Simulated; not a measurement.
**Run report: Ga₄F₅ (charge +1), single-point calculation**

The run: single-point calculation of Ga₄F₅, charge +1. Method and program: RKS wB97M-V/def2-TZVP.

The geometry comes from this level: PBE0-D4/def2-SVP. Figures and captions count atoms from 1; the log counts them from 0 in places.

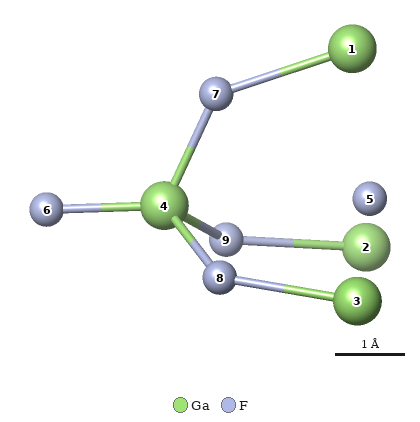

Figure 1. The input geometry (ball-and-stick view, seen at a tilt; atoms are numbered from 1 in the order of the input). Sticks mark near contacts. Bond lengths as drawn: F–Ga 1.72 to 2.10 Å.

The input:
```yaml
crystal:
  periodic: [false, false, false]
  atoms:
    - {symbol: Ga, position_ang: [-1.678711, 2.050873, -0.400332]}
    - {symbol: Ga, position_ang: [-1.041711, -0.543768, 2.408806]}
    - {symbol: Ga, position_ang: [-1.628293, -1.735266, -1.233331]}
    - {symbol: Ga, position_ang: [1.338795, 0.070219, -0.238794]}
    - {symbol: F, position_ang: [-1.608724, -0.084894, 0.286907]}
    - {symbol: F, position_ang: [3.029008, 0.159369, -0.539231]}
    - {symbol: F, position_ang: [0.364123, 1.582488, -0.564147]}
    - {symbol: F, position_ang: [0.397757, -1.174292, -1.191284]}
    - {symbol: F, position_ang: [0.827758, -0.324729, 1.471416]}
basis:
  gaussian: {orbitals: def2-TZVP}
total_charge: 1
hamiltonian: {xc: {name: wB97M-V}}
scf: {omitted_lower_state_checks: [starts]}
output: {forces: true}
```

Launched with:
```bash
dft run in.yaml --threads 4 --pin off --events-out ev --progress --plain --max-ram 6963MiB
```

The program's output:
```
Functional definition: wB97M-V
  name "wB97M-V"
  cite "Mardirossian & Head-Gordon, J. Chem. Phys. 144, 214110 (2016) doi:10.1063/1.4952647"
  cite "Becke, J. Chem. Phys. 107, 8554 (1997) doi:10.1063/1.475007"
  cite "Vydrov & Van Voorhis, J. Chem. Phys. 133, 244103 (2010) doi:10.1063/1.3521275"
  # Of w^i u^j: cxij and so on, Table III.
  parameter omega = 0.3/bohr
  parameter cx = 0.15
  parameter cx01 = 1.007
  parameter cx10 = 0.259
  parameter css00 = 0.443
  parameter css04 = -1.437
  parameter css10 = -4.535
  parameter css20 = -3.390
  parameter css43 = 4.278
  parameter cos00 = 1.000
  parameter cos10 = 1.358
  parameter cos20 = 2.924
  parameter cos21 = -8.812
  parameter cos60 = -1.390
  parameter cos61 = 9.142
  parameter b = 6.0
  parameter c = 0.01
  gx(w, u) = 1 - cx + cx01*u + cx10*w
  gss(w, u) = css00 + css04*u^4 + css10*w + css20*w^2 + css43*w^4*u^3
  gos(w, u) = cos00 + cos10*w + (cos20 + cos21*u)*w^2 + (cos60 + cos61*u)*w^6
  exchange = spin_sum(e_x_unif_sr(omega)*gx(b97_w, b97_u_x)) + cx*exact_x_sr(omega) + exact_x_lr(omega)
  correlation = spin_sum(e_c_pw_mod_same_spin*gss(b97_w, b97_u_same))
      + integral(e_c_pw_mod_opposite_spin*gos(b97_w_opposite, b97_u_opposite)) + vv10(b, c)
these checks for a lower state are left out or cut short: starts
2392 factors; their error is unknown
454 factors; integrals over basis functions are off by at most 5.5e-6 eV
mean field evaluation 1: about -223073.0781 eV, gradient 1.1e2 eV
mean field evaluation 2: about -223060.5892 eV, gradient 1.5e2 eV
mean field evaluation 4: about -223091.1340 eV, gradient 6.7e0 eV
mean field evaluation 8: about -223091.6704 eV, gradient 1.9e-1 eV
mean field evaluation 16: about -223091.6705 eV, gradient 4.2e-5 eV
mean field -223091.67049651 eV, -8198.4676737813 hartree, gradient 1.1e-5 eV, S^2 0.000000; 0 other end points of the search recorded, 0 dependent functions left out
the calculation of the forces begins
reference -223091.67055648 eV, -8198.4676759850 hartree; 84, 84 occupied and 263, 263 virtual orbitals, 2392 factors
Total energy: -223091.67055648 eV, -8198.4676759850 hartree
Atom 0 at    -1.678711     2.050873    -0.400332 Å, force    -0.080613     0.092935    -0.017402 eV/Å
Atom 1 at    -1.041711    -0.543768     2.408806 Å, force    -0.051543    -0.025044     0.110304 eV/Å
Atom 2 at    -1.628293    -1.735266    -1.233331 Å, force    -0.078930    -0.079111    -0.055181 eV/Å
Atom 3 at     1.338795     0.070219    -0.238794 Å, force     0.068785     0.007420    -0.011403 eV/Å
Atom 4 at    -1.608724    -0.084894     0.286907 Å, force    -0.018203    -0.001004     0.002959 eV/Å
Atom 5 at     3.029008     0.159369    -0.539231 Å, force    -0.065859    -0.003281     0.010867 eV/Å
Atom 6 at     0.364123     1.582488    -0.564147 Å, force     0.078304    -0.010233    -0.009415 eV/Å
Atom 7 at     0.397757    -1.174292    -1.191284 Å, force     0.075997     0.011927    -0.005737 eV/Å
Atom 8 at     0.827758    -0.324729     1.471416 Å, force     0.072062     0.006392    -0.024994 eV/Å
Dipole moment:    -1.265555    -0.066133     0.224928 e Å
Checks for a lower state left out: starts
```

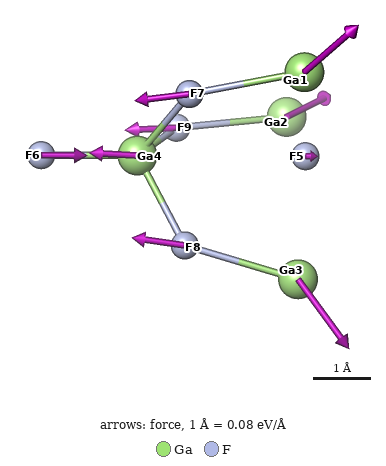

Figure 2. Forces on the atoms as pink arrows (ball-and-stick view, seen at a tilt; atoms are numbered from 1 in the order of the input). The largest act on Ga1, Ga2, Ga3 (0.12 eV/Å); F7, F8, F9 (0.08 eV/Å); Ga4 (0.07 eV/Å); F6 (0.07 eV/Å). The geometry is not a stationary point of this energy.

Key numbers:

| quantity | value |
| --- | --- |
| outcome | converged |
| total energy | −223091.6706 eV |
| SCF solution under orbital rotations | stable |
| largest force (length of the vector) | 0.125 eV/Å |
| hardware | 4 threads of Arm Neoverse N1, 23 GiB of memory available, shared host |
| wall time | 81 s (CPU time 5.3 min) |
| peak memory | 2 GiB |
